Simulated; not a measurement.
**C (Diamond) (111): surface energy and levels**

Aim: for C (Diamond), compute energy, relaxation and work function or band edges of the (111) face.

Method: DFT PBE, scalar-relativistic, plane waves, PAW.

1 further run of the same task is left out (set aside as unsound or not needed).

**1. The structure to begin with**

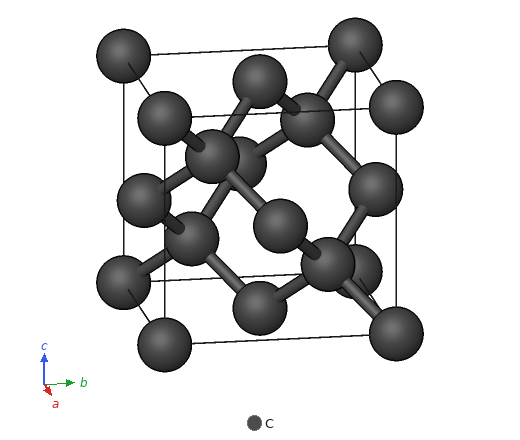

The starting structure, seen slightly off an axis (carbon dark grey). Atoms on the faces are drawn again on the opposite ones. The cell drawn here is the conventional one.

As a file:

```cif
data_structure
_symmetry_space_group_name_H-M 'P 1'
_symmetry_Int_Tables_number 1
_cell_length_a 2.5254
_cell_length_b 2.5254
_cell_length_c 2.5254
_cell_angle_alpha 60.000
_cell_angle_beta 60.000
_cell_angle_gamma 60.000
_cell_volume 11.39
loop_
_atom_site_label
_atom_site_type_symbol
_atom_site_fract_x
_atom_site_fract_y
_atom_site_fract_z
_atom_site_occupancy
C1 C 0.00000 0.00000 0.00000 1
C2 C 0.25000 0.25000 0.25000 1
```

This cell was relaxed beforehand with the same method: volume 5.69 Å³/atom, gap on the mesh 4.15 eV.

**2. The bulk's band edges**

input.yaml

```yaml
crystal:
  lattice:
    - [0.0, 1.7857368678, 1.7857368678]
    - [1.7857368678, 0.0, 1.7857368678]
    - [1.7857368678, 1.7857368678, 0.0]
  atoms:
    - { symbol: C, position: [0.0, 0.0, 0.0] }
    - { symbol: C, position: [0.25, 0.25, 0.25] }
basis:
  ecutwfc: 420
kpoints:
  mp_grid: { grid: [12, 12, 12] }
  band_path: { path: [VBM, CBM], npoints: 2 }
hamiltonian:
  xc: pbe
scf:
  occupations: { method: gaussian, width: 0.02 }
output:
  forces: true
  stress: true
  eigenvalues: true
  write_density: true
  write_potential: true
  elf: true
  volumetric_format: npy
```

On the command line:

```console
dft run input.yaml --threads 1 --pin off --max-ram 2560MiB --backend cpu --events-out ev --progress --plain --runs-dir out
```

The program printed:

```text
[... 48 lines left out ...]
SCF converged after 6 iterations
Free energy (F): -501.615749 eV
Harris-Foulkes:  -501.615749 eV  (|F-HF|=8.47e-12)
Internal energy: -501.615749 eV  (E = F + TS)
E sigma→0 (E₀):  -501.615749 eV
Fermi energy:    15.320406 eV
--- Per-component energies (eV) ---
  E_band       = 34.328703
  E_kinetic    = 184.261883
  E_local      = -122.690354  (includes V_loc(G=0)·N_el)
  E_nonlocal   = 53.268467
  E_hartree    = 26.824150
  E_xc         = -97.360202
  E_vxc        = -120.863538  (∫ρ·V_xc dr)
  E_paw        = -198.419546  (= ΣΔE_a)
  E_vpaw       = -13.296072  (= ΣTr[D̂ρ^β])
  E_aug_tail   = 0.000018  (compensation charges beyond the density's cutoff)
  E_ewald      = -347.500165
  E_smearing   = -0.000000  (= −TS)
  E_closure    = 0.000000  (closes the sum)
  Σ components = -501.615749   (vs F -501.615749, Δ=0.00e0)
--- Forces (eV/Å), atoms counted from 1 ---
  atom   1  C      0.00000000    -0.00000000     0.00000000
  atom   2  C     -0.00000000     0.00000000    -0.00000000
  max |Σ_I F_I| component: 7.40e-17 eV/Å
--- Stress (GPa, compression-positive) ---
        0.043577      -0.000000       0.000000
       -0.000000       0.043577      -0.000000
       -0.000000       0.000000       0.043577
  P = ⅓ Tr σ = 0.0436 GPa (0.436 kbar)
--- Band table (eV; the first three rows and the last of 72) ---
  k-point 0: bands = ["-8.1808", "13.2450", "13.2450", "13.2450", "18.8278", "18.8278", "18.8278", "26.4323"]
  k-point 1: bands = ["-7.9891", "12.0210", "12.9226", "12.9226", "19.2486", "19.2486", "19.5376", "26.6019"]
  k-point 2: bands = ["-7.4164", "9.4975", "12.2230", "12.2230", "20.1632", "20.1632", "20.6115", "27.0915"]
  k-point 71: bands = ["1.2896", "1.2896", "4.9519", "4.9519", "23.8500", "23.8500", "25.4972", "25.4972"]
```

Wall time 2 s (1 thread of Intel Xeon at 2.70GHz, shared host); peak memory 0.28 GiB.

This run fixes the bulk's energy and where its band edges lie against its mean electrostatic potential. Its energy with the smearing taken to zero: -250.8079 eV/atom.

**3. Cutting the (111) slab**

Miller indices refer to the conventional cell of the relaxed bulk, Fd-3m (No. 227): a = 3.571 Å, b = 3.571 Å, c = 3.571 Å, α = 90.00°, β = 90.00°, γ = 90.00°.

Cut from the relaxed bulk: a (111) slab, 12.9 Å thick as cut, with 15 Å of vacuum; its outer planes are C (top) and C (bottom).

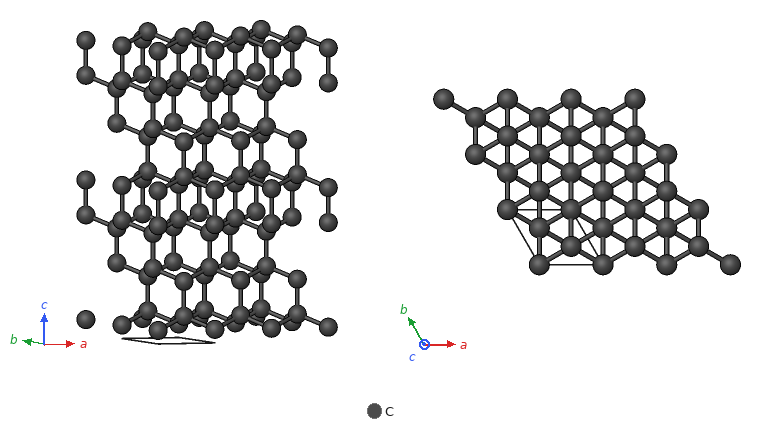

The slab as cut, seen from the side (left, normal up) and from above (right); carbon dark grey. 3×3 surface cells are drawn (two deep in side views), with atoms on the cell's edges repeated; the outline under the slab is one cell, and the vacuum is left out.

**4. Single point on the unrelaxed (111) slab**

A dipole layer in the vacuum cancels the field that periodic copies would set up if the slab's two faces differ.

input.yaml

```yaml
crystal:
  lattice:
    - [2.5254132973, 0.0, 0.0]
    - [-1.2627066486, 2.1870720705, 0.0]
    - [0.0, 0.0, 27.8874457665]
  atoms:
    - { symbol: C, position: [0.0, 0.0, 0.2689382191] }
    - { symbol: C, position: [0.6666666667, 0.3333333333, 0.2874231616] }
    - { symbol: C, position: [0.6666666667, 0.3333333333, 0.342877989] }
    - { symbol: C, position: [0.3333333333, 0.6666666667, 0.3613629315] }
    - { symbol: C, position: [0.3333333333, 0.6666666667, 0.4168177589] }
    - { symbol: C, position: [0.0, 0.0, 0.4353027014] }
    - { symbol: C, position: [0.0, 0.0, 0.4907575288] }
    - { symbol: C, position: [0.6666666667, 0.3333333333, 0.5092424712] }
    - { symbol: C, position: [0.6666666667, 0.3333333333, 0.5646972986] }
    - { symbol: C, position: [0.3333333333, 0.6666666667, 0.5831822411] }
    - { symbol: C, position: [0.3333333333, 0.6666666667, 0.6386370685] }
    - { symbol: C, position: [0.0, 0.0, 0.657122011] }
    - { symbol: C, position: [0.0, 0.0, 0.7125768384] }
    - { symbol: C, position: [0.6666666667, 0.3333333333, 0.7310617809] }
basis:
  ecutwfc: 420
kpoints:
  mp_grid: { grid: [12, 12, 1] }
hamiltonian:
  xc: pbe
scf:
  occupations: { method: gaussian, width: 0.05 }
output:
  forces: true
  stress: true
  eigenvalues: true
  write_density: true
  write_potential: true
  elf: true
  volumetric_format: npy
efield:
  axis: 3
  dipole_correction: true
```

On the command line:

```console
dft run input.yaml --threads 1 --pin off --max-ram 2560MiB --backend cpu --events-out ev --progress --plain --runs-dir out
```

The program printed:

```text
Warning: RAYON_NUM_THREADS=1 ignored (pool sized by the plan → 1); use --threads N
Engine: dft, x86_64-unknown-linux-gnu
Pseudopotentials: kind: paw
Pseudopotential: C, paw, valence charge 4, recommended cutoff 420 eV (normal), C.paw
Functional definition: PBE
  parameter kappa = 0.804
  parameter beta = 0.06672455060314922
  exchange = pbe_x(kappa = kappa, mu = beta*pi^2/3)
  correlation = pbe_c(beta = beta)
Crystal: 14 atoms, lattice volume = 154.030 Å³
Basis set: ecut = 420 eV, 3051 PW (Γ), exchange–correlation on 36×36×384 points (8 copies of the dense FFT grid, shifted against one another)
Bands: 42, of which v1, the nominal top of the filled ones, is band 28 counted from 1 (27 counted from 0)
Symmetry: 6 space group operations
k-points: 19 of 144 (time reversal used)
Non-local potential: C, projectors of the file, l = 0: 2, l = 1: 2, l = 2: 1
PAW form: soft (Blöchl's): semilocal exchange-correlation on the pseudo side does not see the compensation charge
PAW one-centre angular grid: C, 110 points (default); XC on 64 Gauss nodes
Initial density: superposition of atomic densities (neutral atoms: chi_scale 0, normalization atom), corrected by the library's trained network
Initial wavefunctions: pseudopotential atomic-orbital guess
Functional: x = pbe(κ = 0.804, μ = 0.2195149727645171), c = pbe(β = 0.06672455060314922)
SCF iter   1: F=—  HF=-3506.478628 eV  |F-HF|=—  |Δ(HF+E_count)|=         —  Δρ=1.56e-2  dr2=1.07e0  ethr=1.77e-3  p=0.000 e·Å  D=1.22e-13 V/Å  ΔV_dip=-0.00 eV  dr2_dipole=7.67e-5  V_vac-E_F(+/−)=6.42/6.41 eV  ⟨swp⟩=9.4  Hψ=4951  notcnv=0  defer=89
efield: sawtooth ramp at fractional position 0.9500 (placed from the atoms, in the widest stretch of the axis that holds none; the zero of the levels goes with the place), width 0.1000; the density the first Hamiltonian is built on has a dipole p = 0.000 e·Å; the dipole correction subtracts the counter field D = 1.22e-13 V/Å, which shifts the + side's vacuum level by -0.00 eV against the − side's; the planar-averaged density in the ramp window peaks in size at 1.1e-4 e/Å³
preconditioner: auto → LDOS  [insulator: Δε(μ)=0.059 eV  Ē_g=16.193 eV  σ=0.050 eV  W_gap=0.52  n_scr=20 (ndim 8)  ℏωp=22.4 eV  f_vac=0.427  D(μ)=7.55/eV (n_scr^D=68)  ε∞_Penn≈2.9  β→1.0]
SCF iter   2: F=—  HF=-3506.395484 eV  |F-HF|=—  |Δ(HF+E_count)|=   8.31e-2  Δρ=1.02e-2  dr2=4.53e-1  ethr=1.77e-3  p=0.000 e·Å  D=2.92e-5 V/Å  ΔV_dip=-0.00 eV  dr2_dipole=3.91e-4  V_vac-E_F(+/−)=6.03/6.03 eV  ⟨swp⟩=2.2  Hψ=1050  notcnv=0  defer=138
SCF iter   3: F=—  HF=-3506.365329 eV  |F-HF|=—  |Δ(HF+E_count)|=   3.02e-2  Δρ=7.31e-3  dr2=2.57e-1  ethr=8.09e-4  p=0.000 e·Å  D=3.99e-5 V/Å  ΔV_dip=-0.00 eV  dr2_dipole=1.84e-6  V_vac-E_F(+/−)=5.60/5.60 eV  ⟨swp⟩=2.6  Hψ=992  notcnv=0  defer=138
SCF iter   4: F=—  HF=-3506.351826 eV  |F-HF|=—  |Δ(HF+E_count)|=   1.35e-2  Δρ=3.95e-3  dr2=8.10e-2  ethr=4.58e-4  p=0.000 e·Å  D=2.63e-5 V/Å  ΔV_dip=-0.00 eV  dr2_dipole=1.00e-6  V_vac-E_F(+/−)=5.26/5.26 eV  ⟨swp⟩=3.3  Hψ=1144  notcnv=0  defer=142
SCF iter   5: F=—  HF=-3506.344313 eV  |F-HF|=—  |Δ(HF+E_count)|=   7.51e-3  Δρ=2.05e-3  dr2=3.61e-2  ethr=1.45e-4  p=0.000 e·Å  D=1.01e-5 V/Å  ΔV_dip=-0.00 eV  dr2_dipole=5.73e-6  V_vac-E_F(+/−)=5.17/5.17 eV  ⟨swp⟩=2.8  Hψ=1375  notcnv=0  defer=141
SCF iter   6: F=—  HF=-3506.338990 eV  |F-HF|=—  |Δ(HF+E_count)|=   5.32e-3  Δρ=1.11e-3  dr2=1.07e-2  ethr=6.44e-5  p=-0.000 e·Å  D=-1.96e-5 V/Å  ΔV_dip=0.00 eV  dr2_dipole=3.75e-7  V_vac-E_F(+/−)=5.27/5.27 eV  ⟨swp⟩=2.9  Hψ=973  notcnv=0  defer=136
SCF iter   7: F=—  HF=-3506.339339 eV  |F-HF|=—  |Δ(HF+E_count)|=   3.48e-4  Δρ=6.02e-4  dr2=9.37e-4  ethr=1.92e-5  p=-0.000 e·Å  D=-3.48e-5 V/Å  ΔV_dip=0.00 eV  dr2_dipole=4.23e-9  V_vac-E_F(+/−)=5.45/5.45 eV  ⟨swp⟩=3.1  Hψ=1158  notcnv=0  defer=141
SCF iter   8: F=—  HF=-3506.339674 eV  |F-HF|=—  |Δ(HF+E_count)|=   3.35e-4  Δρ=3.22e-4  dr2=1.78e-4  ethr=1.67e-6  p=-0.000 e·Å  D=-2.86e-5 V/Å  ΔV_dip=0.00 eV  dr2_dipole=4.37e-7  V_vac-E_F(+/−)=5.53/5.53 eV  ⟨swp⟩=2.9  Hψ=1329  notcnv=0  defer=141
SCF iter   9: F=—  HF=-3506.339730 eV  |F-HF|=—  |Δ(HF+E_count)|=   5.56e-5  Δρ=2.25e-4  dr2=8.60e-5  ethr=3.18e-7  p=-0.000 e·Å  D=-2.08e-5 V/Å  ΔV_dip=0.00 eV  dr2_dipole=1.46e-6  V_vac-E_F(+/−)=5.56/5.56 eV  ⟨swp⟩=2.8  Hψ=1447  notcnv=0  defer=141
SCF iter  10: F=—  HF=-3506.339727 eV  |F-HF|=—  |Δ(HF+E_count)|=   2.75e-6  Δρ=1.04e-4  dr2=1.26e-5  ethr=1.54e-7  p=-0.000 e·Å  D=-1.64e-5 V/Å  ΔV_dip=0.00 eV  dr2_dipole=9.32e-10  V_vac-E_F(+/−)=5.57/5.57 eV  ⟨swp⟩=2.0  Hψ=1218  notcnv=0  defer=140
SCF iter  11: F=—  HF=-3506.339742 eV  |F-HF|=—  |Δ(HF+E_count)|=   1.48e-5  Δρ=5.28e-5  dr2=3.32e-6  ethr=2.25e-8  p=-0.000 e·Å  D=-1.15e-5 V/Å  ΔV_dip=0.00 eV  dr2_dipole=1.63e-8  V_vac-E_F(+/−)=5.57/5.57 eV  ⟨swp⟩=2.8  Hψ=1323  notcnv=0  defer=140
SCF iter  12: F=—  HF=-3506.339744 eV  |F-HF|=—  |Δ(HF+E_count)|=   2.19e-6  Δρ=3.05e-5  dr2=1.61e-6  ethr=5.94e-9  p=-0.000 e·Å  D=-8.35e-6 V/Å  ΔV_dip=0.00 eV  dr2_dipole=1.34e-8  V_vac-E_F(+/−)=5.57/5.57 eV  ⟨swp⟩=2.5  Hψ=1225  notcnv=0  defer=140
SCF iter  13: F=—  HF=-3506.339745 eV  |F-HF|=—  |Δ(HF+E_count)|=   5.88e-7  Δρ=1.99e-5  dr2=9.04e-7  ethr=2.88e-9  p=-0.000 e·Å  D=-6.28e-6 V/Å  ΔV_dip=0.00 eV  dr2_dipole=8.53e-9  V_vac-E_F(+/−)=5.57/5.57 eV  ⟨swp⟩=2.6  Hψ=1189  notcnv=0  defer=140
SCF iter  14: F=—  HF=-3506.339745 eV  |F-HF|=—  |Δ(HF+E_count)|=   2.27e-7  Δρ=7.44e-6  dr2=1.59e-7  ethr=1.61e-9  p=-0.000 e·Å  D=-4.01e-6 V/Å  ΔV_dip=0.00 eV  dr2_dipole=8.27e-9  V_vac-E_F(+/−)=5.57/5.57 eV  ⟨swp⟩=2.3  Hψ=1102  notcnv=0  defer=140
SCF iter  15: F=-3506.339745 eV  HF=-3506.339745 eV  |F-HF|=6.50e-8  |Δ(HF+E_count)|=   1.56e-7  Δρ=4.57e-6  dr2=5.20e-8  ethr=1.79e-10  p=-0.000 e·Å  D=-3.23e-6 V/Å  ΔV_dip=0.00 eV  dr2_dipole=1.22e-8  V_vac-E_F(+/−)=5.57/5.57 eV  ⟨swp⟩=27.0  Hψ=8757  notcnv=0
SCF 1 converged in 15 iterations: F = -3506.339745 eV  dr2 = 5.20e-8
WARN: The output density's exchange-correlation potential varies sharply where the density is thin. Do not read a vacuum level from v_tot or v_xc, or from such a field of the output density. On a cell that repeats whose density bears no net charge and no dipole along the vacuum's axis use v_es (v_loc + v_h of the components); under efield.dipole_correction with no amplitude use v_es + v_field, which holds any external_charges[].barrier, or the levels of the report's work_function block, which leave it out; under a non-zero efield.amplitude the vacuum is tilted and has no level; on a cell that repeats and bears such a dipole with no correction it is tilted too, and efield.dipole_correction with no amplitude gives each side of its ramp a level where efield: is served; in a cell that repeats whose density bears a net charge (total_charge, or a fill off its count) it is curved and has none; of a slab under crystal.periodic whose density bears no net charge use v_es, which has a level on each side, short of where the two are joined; of another it falls or rises all the way out and has none; of a slab beside external_charges read slab_vacuum_level instead, which it has where they leave it neutral. The grid or the basis barely resolves most such structure, and the values can differ between equally converged runs; as a rule a tighter scf.convergence.dr2_threshold does not remove it. Where the density itself ripples (under the LDA too) a higher basis.ecutwfc lessens it. The files hold the spikes' plane waves up to the density's cutoff. Files: v_tot_of_output_density and the like, and their columns of v_z.tsv (output.write_potential); v_xc_of_output_density and the like, and their columns of v_comp_z.tsv (output.write_potential_components). Measured: with its Gaussian average of σ = 0.25 Å subtracted twice, the exchange-correlation potential is over 0.1 eV at 101 of the grid points where the equally averaged density (valence and model cores) is under 1e-3 e/Å³, and 0.424 eV at the most among them, at an averaged density of 7.7e-8 e/Å³. The input density's (outcome.potential() and, of a run that writes arrays, v_tot and v_xc) is over 0.1 eV, so measured, at 579 points of its own thin density, 0.156 eV at the most. See output.write_potential in the manual, Limitations
SCF converged after 15 iterations
Free energy (F): -3506.339745 eV
Harris-Foulkes:  -3506.339745 eV  (|F-HF|=6.50e-8)
Internal energy: -3506.316358 eV  (E = F + TS)
E sigma→0 (E₀):  -3506.328052 eV
Entropy (-TS):   -0.023387 eV (-1.670 meV/atom)
Fermi energy:    4.582259 eV
Dipole field:    D = 0.000166 V/Å  (p = 0.000142 e·Å, saw-weighted, corrected)
Work function:   Φ+ = 5.5689 eV   Φ− = 5.5734 eV
Levels:          The Fermi level and band energies are counted from a zero that moves with the ramp; work functions are not
--- Per-component energies (eV) ---
  E_band       = -277.776136
  E_kinetic    = 1277.844942
  E_local      = -56869.448717  (includes V_loc(G=0)·N_el)
  E_nonlocal   = 373.547917
  E_hartree    = 27935.974376
  E_xc         = -677.200622
  E_vxc        = -840.149163  (∫ρ·V_xc dr)
  E_paw        = -1387.716458  (= ΣΔE_a)
  E_vpaw       = -91.507672  (= ΣTr[D̂ρ^β])
  E_aug_tail   = 0.000120  (compensation charges beyond the density's cutoff)
  E_efield     = 0.000000  (sawtooth field / dipole correction)
  E_vefield    = 0.000000  (∫n·V_field dr)
  E_ewald      = 25840.682085
  E_smearing   = -0.023387  (= −TS)
  E_closure    = 0.000000  (closes the sum)
  Σ components = -3506.339745   (vs F -3506.339745, Δ=0.00e0)
--- Forces (eV/Å), atoms counted from 1 ---
  atom   1  C      0.00000000     0.00000000     4.16281902
  atom   2  C     -0.00000000    -0.00000000    -4.70734735
  atom   3  C      0.00000000     0.00000000     0.80877698
  atom   4  C      0.00000000     0.00000000    -0.38049100
  atom   5  C      0.00000000     0.00000000     0.16320740
  atom   6  C      0.00000000     0.00000000    -0.07471001
  atom   7  C     -0.00000000     0.00000000     0.05561732
  atom   8  C     -0.00000000     0.00000000    -0.05550239
  atom   9  C      0.00000000     0.00000000     0.07461501
  atom  10  C      0.00000000     0.00000000    -0.16325100
  atom  11  C      0.00000000     0.00000000     0.38051469
  atom  12  C     -0.00000000    -0.00000000    -0.80871197
  atom  13  C      0.00000000     0.00000000     4.70726844
  atom  14  C     -0.00000000    -0.00000000    -4.16284947
  max |Σ_I F_I| component: 4.43e-5 eV/Å
--- Stress (GPa, compression-positive) ---
       -0.409138      -0.000000      -0.000000
       -0.000000      -0.409138       0.000000
       -0.000000       0.000000      -2.598271
  P = ⅓ Tr σ = -1.1388 GPa (-11.388 kbar)
--- Band table (eV; the first three rows and the last of 19) ---
  k-point 0: bands = ["-17.9551", "-17.3742", "-16.5820", "-15.5986", "-14.4275", "-13.0793", "-12.2696", "-8.9489", "-7.0520", "-4.9630", "-2.7404", "-0.4599", "0.6112", "0.6112", "1.0246", "1.0246", "1.5588", "1.5588", "1.7272", "2.1755", "2.1755", "2.8097", "2.8097", "3.7665", "3.7665", "3.8308", "3.8308", "4.5095", "4.8112", "9.2220", "9.2220", "9.5141", "9.7979", "10.0702", "10.0702", "10.1071", "10.6511", "10.9062", "10.9062", "11.1195", "11.4873", "11.4878"]
  k-point 1: bands = ["-17.7849", "-17.2048", "-16.4139", "-15.4322", "-14.2638", "-12.9189", "-12.1162", "-8.7997", "-6.9147", "-4.8438", "-2.6509", "-0.4309", "-0.2436", "0.2026", "0.2254", "0.6674", "0.7593", "1.2367", "1.3665", "1.6958", "1.8883", "2.0660", "2.5511", "2.9666", "3.0631", "3.4936", "3.5613", "4.6301", "4.8268", "9.1025", "9.5712", "9.9325", "9.9481", "10.0894", "10.3706", "10.4254", "10.8319", "11.0350", "11.2618", "11.2909", "11.5162", "11.6911"]
  k-point 2: bands = ["-17.2763", "-16.6986", "-15.9115", "-14.9356", "-13.7754", "-12.4410", "-11.6583", "-8.3670", "-6.5235", "-4.5210", "-2.5067", "-2.1793", "-1.7296", "-1.1817", "-0.6157", "-0.4913", "-0.2471", "-0.1376", "0.2809", "0.4798", "1.1309", "1.1832", "1.3760", "1.7013", "1.8945", "2.8211", "2.8971", "4.6481", "4.7157", "8.6388", "9.6023", "10.3354", "10.4216", "10.6276", "10.7465", "11.0510", "11.1961", "11.3363", "11.5351", "11.8356", "12.2361", "12.3324"]
  k-point 18: bands = ["-10.7116", "-10.7116", "-10.6092", "-10.5321", "-9.9871", "-9.9870", "-8.1528", "-8.1528", "-8.0553", "-7.6193", "-7.3293", "-7.3293", "-6.8160", "-6.8160", "-5.4765", "-5.2526", "-5.2526", "-4.4781", "-4.4781", "-4.0663", "-3.7136", "-2.0340", "-2.0340", "-1.8750", "-1.3992", "-1.1542", "-1.1542", "4.5327", "4.5327", "10.2283", "10.3341", "10.3341", "11.8148", "11.9489", "11.9489", "12.8078", "14.1816", "14.1816", "14.8224", "15.6209", "15.6209", "15.8784"]
```

It took 33 s on 1 thread of Intel Xeon at 2.70GHz, shared host; peak memory 0.41 GiB.

From the log: work function 5.57 eV.

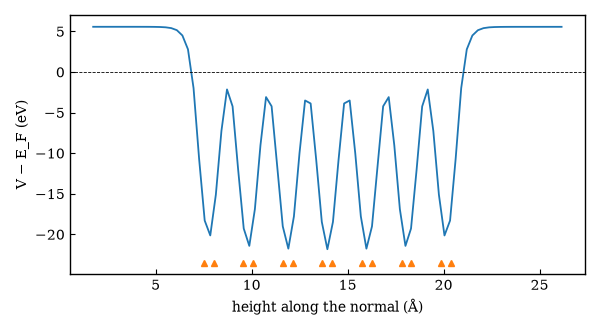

Plane-averaged electrostatic potential energy of an electron across the slab, counted from the Fermi level; triangles mark the atomic planes. The flat parts are the vacuum levels.

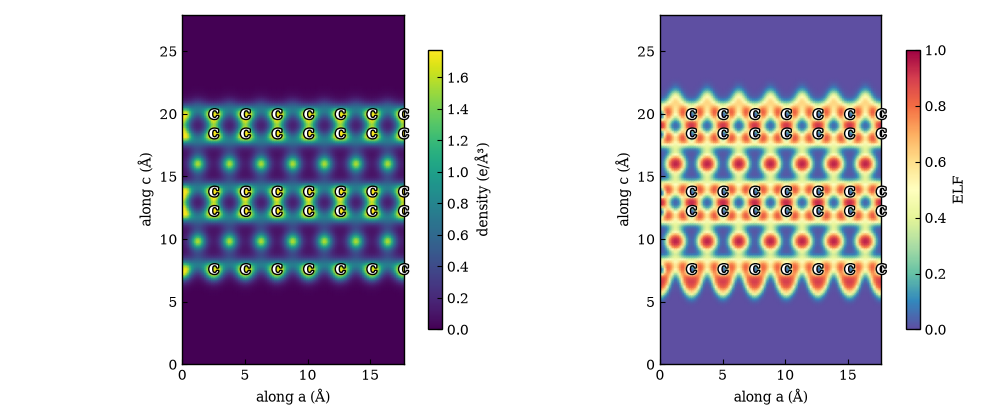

Density (left) and ELF (right) in a lattice plane of the grid's cell (edges 2.53 and 27.89 Å, at 0.000 of the third edge), which holds C. Only atoms in the plane are labelled. Both are smooth fields of the valence electrons: close to the nuclei they are not physical.

Maxima of ELF outside the ion cores: 0.94 on the C–C line, 0.7 Å from C; 0.90 beside C, off the lines to its neighbours, 0.9 Å from C.

[end of part 1 of 2]
